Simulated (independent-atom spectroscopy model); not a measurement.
# Fe3Ge: what X-rays and electrons would show

What would one expect for Fe3Ge? Wanted: its attenuation of X-rays, its electron mean free paths, its core-loss edges and its thin-foil X-ray spectrum.

Program: independent-atom spectroscopy model, version 2. Model: independent atoms, textbook formulas over atomic cross sections; no chemical shifts or fine structure; level and line energies, yields and scattering factors come from tables. All values are calculated, but those marked as tabulated.

## Step 1: The sample

* formula: Fe3Ge
* density: 8.164 g/cm³ (from a deposited cell)
* molar mass: 240.16 g/mol
* atoms per volume: 81.9 per nm³

```csv
element,atoms (%),mass (%)
Fe,75.0,69.8
Ge,25.0,30.2
```

## Step 2: Mass attenuation

Model: mass attenuation by the mixture rule over the Elam, Ravel and Sieber tables (photoabsorption, coherent and incoherent scattering); narrow-beam half-value layer.

Input values:

```json
{
  "elements": ["Fe", "Ge"],
  "counts": [3, 1],
  "density": 8.164,
  "photon_energy": [5, 8.048, 30, 53.6, 119.0, 140.5, 200, 356, 364.0, 511]
}
```

Units: density in g/cm³, photon_energy in keV.

The script writes no log. Its result record:

```text
status: converged
mass_attenuation [cm^2/g]: [172.34, 230.54, 9.8937, 1.9644, 0.30572, 0.23322, 0.15212, 0.10003, 0.098777, 0.082632]
half_value_layer [mm]: [0.0049266, 0.0036828, 0.085815, 0.4322, 2.7772, 3.6405, 5.5813, 8.4881, 8.5954, 10.275]
photo_share [%]: [98.444, 99.233, 95.566, 87.037, 49.699, 39.213, 20.566, 5.7748, 5.4942, 2.6315]
coherent_share [%]: [1.528, 0.73631, 3.1717, 6.2162, 9.9058, 9.5501, 7.5213, 3.7558, 3.6416, 2.2359]
incoherent_share [%]: [0.028093, 0.03048, 1.2621, 6.7464, 40.395, 51.237, 71.913, 90.469, 90.864, 95.133]
```

With the share that passes 1 mm:

```csv
energy (keV),μ/ρ (cm²/g),μ (1/cm),half-value layer (mm),through 1 mm
5.000,172,1410,0.00493,< 1e-13
8.048,231,1880,0.00368,< 1e-13
30.00,9.89,80.8,0.0858,3.1e-04
53.60,1.96,16.0,0.432,0.20
119.0,0.306,2.50,2.78,0.78
140.5,0.233,1.90,3.64,0.83
200.0,0.152,1.24,5.58,0.88
356.0,0.100,0.817,8.49,0.92
364.0,0.0988,0.806,8.60,0.92
511.0,0.0826,0.675,10.3,0.93
```

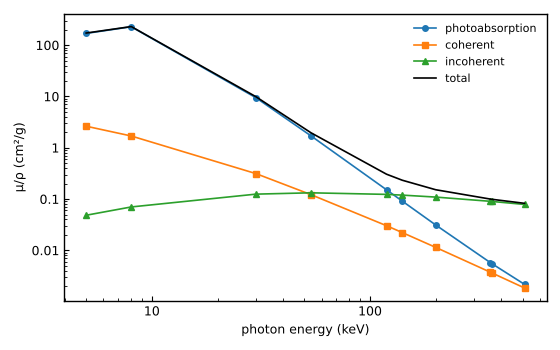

Mass attenuation by process at the energies asked; the lines only join the points, and edges between them don't show.

## Step 3: Electron mean free paths

Model: electron mean free paths: inelastic by TPP-2M with the stated gap parameter, elastic and transport from Dirac partial-wave cross sections of free atoms, attenuation length as the inelastic path times 1 - 0.738 albedo.

Input values:

```json
{
  "elements": ["Fe", "Ge"],
  "counts": [3, 1],
  "density": 8.164,
  "electron_energy": [100.0, 368.0, 622.0, 700.0, 1000.0, 1200.0, 5000.0, 10000.0],
  "valence_electrons": 28,
  "tpp_gap_parameter": 0.0
}
```

Units: density in g/cm³, electron_energy in eV, tpp_gap_parameter in eV.

The script writes no log. Its result record:

```text
status: converged
inelastic [nm]: [0.45426, 0.81492, 1.1571, 1.258, 1.6324, 1.8724, 5.8333, 10.412]
elastic [nm]: [0.25996, 0.40861, 0.53752, 0.57278, 0.69723, 0.77353, 1.8721, 3.066]
transport [nm]: [0.55454, 1.2246, 2.1637, 2.4866, 3.9185, 5.0211, 40.777, 123.78]
albedo: [0.4503, 0.39956, 0.34845, 0.33596, 0.29408, 0.27161, 0.12515, 0.07759]
attenuation_length [nm]: [0.3033, 0.57461, 0.85956, 0.94613, 1.2781, 1.497, 5.2945, 9.8156]
plasmon_energy [eV]: 28.099
```

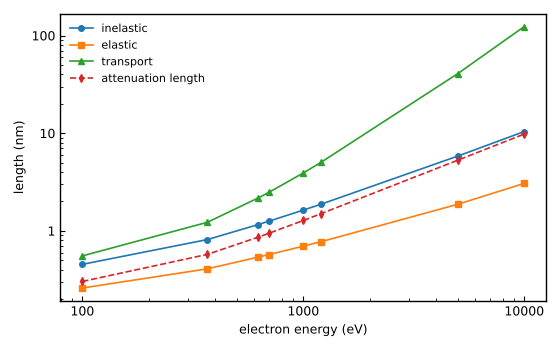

Mean free paths and the attenuation length against electron energy.

## Step 4: EELS edges

Model: core-loss signal of a thin specimen = atoms x partial cross section (first Born, Dirac-Hartree-Slater continuum), each subshell from its own tabulated edge; single scattering, no white lines; K, p, d and f edges from 35 to 3200 eV, the lower partner alone where a pair is split widely.

Input values:

```json
{
  "elements": ["Fe", "Ge"],
  "counts": [3, 1],
  "density": 8.164,
  "beam_energy": 80,
  "collection_angle": 50,
  "window": 100
}
```

Units: density in g/cm³, beam_energy in keV, collection_angle in mrad, window in eV.

The script writes no log. Its result record:

```text
status: converged
edge_element: ["Fe", "Ge", "Fe", "Ge"]
edge_name: ["M23", "M23", "L23", "L23"]
edge_energy [eV]: [52.7, 120.8, 706.8, 1217.0]
edge_cross_section [b]: [85884.0, 28818.0, 5662.0, 1584.5]
edge_signal [% of strongest]: [100.0, 11.185, 6.5927, 0.61499]
```

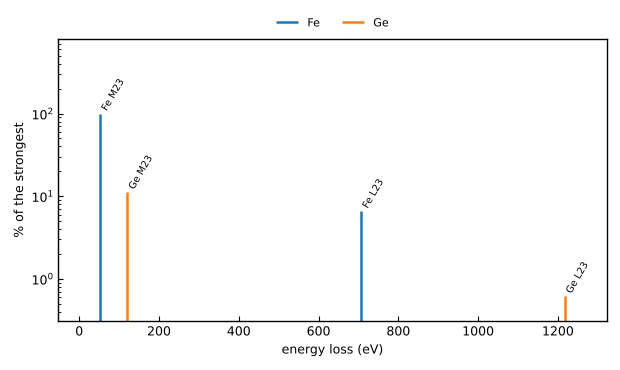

Stick spectrum (EELS), without widths or background.

## Step 5: EDX spectrum in the electron microscope

Model: thin-foil X-ray emission: photons = atoms x relativistic binary-encounter-Bethe cross section (averaged denominator) with Coster-Kronig feeding x tabulated yield and branching; no absorption or detector response; main K, L (from Ca) and M (from Gd) lines over 0.5 percent, close pairs merged.

Input values:

```json
{
  "elements": ["Fe", "Ge"],
  "counts": [3, 1],
  "density": 8.164,
  "beam_energy": 60.0,
  "range_end": 10
}
```

Units: density in g/cm³, beam_energy in keV, range_end in keV.

The script writes no log. Its result record:

```text
status: converged
line_element: ["Fe", "Fe", "Fe", "Fe", "Fe", "Ge", "Ge", "Ge", "Ge", "Ge", "Fe", "Fe", "Ge"]
line_name: ["Ll", "Ln", "La1+2", "Lb1", "Lb3+4", "Ll", "Ln", "La1+2", "Lb1", "Lb3+4", "Ka1+2", "Kb1+3", "Ka1+2"]
line_energy [keV]: [0.6152, 0.6282, 0.7045, 0.7175, 0.7921, 1.0367, 1.0678, 1.188, 1.2191, 1.291, 6.3995, 7.058, 9.8758]
line_intensity [% of strongest]: [10.098, 2.6972, 94.914, 27.077, 5.3605, 2.0258, 0.77026, 41.35, 17.455, 2.2524, 100.0, 13.435, 24.4]
```

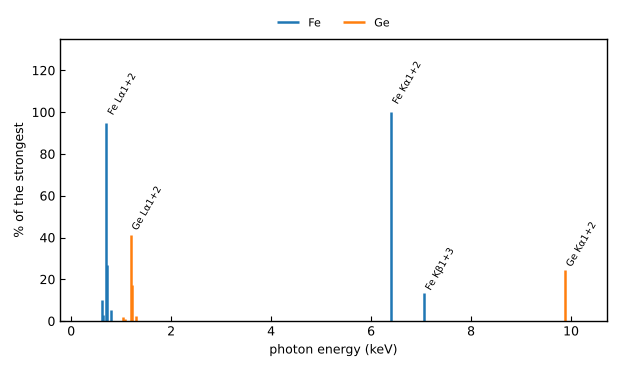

Stick spectrum (EDX); heights are relative areas.

## Step 6: Outcome

| quantity | value |
| --- | --- |
| half-value layer at 5.000 and 511.0 keV | 0.00493 and 10.3 mm |
| inelastic path at 1000 eV | 1.63 nm |
| attenuation length there | 1.28 nm |
| free-electron plasmon energy | 28.1 eV |
| strongest loss edge | Fe M23, 52.70 eV |
| strongest thin-foil line | Fe Kα1+2, 6.400 keV |

In words: Absorption leads at 119.0 keV and Compton scattering from 140.5 keV on. μ/ρ rises across an edge between 5 and 8.048 keV. Three attenuation lengths at 1000 eV make 3.8 nm, the depth that gives 95 % of the signal at normal exit. Above that the inelastic path grows about as energy to the power 0.80. In the loss spectrum the strongest is Fe M23 at 52.70 eV; Fe gives 90 % of the summed signal with 75 % of the atoms. In the thin-foil spectrum the strongest is Fe Kα1+2 at 6.400 keV; Fe gives 74 % of the summed signal with 75 % of the atoms. Fe Lα1+2 follows closely at 95 %. Independent atoms give no chemical shifts, near-edge structure or detector effects.
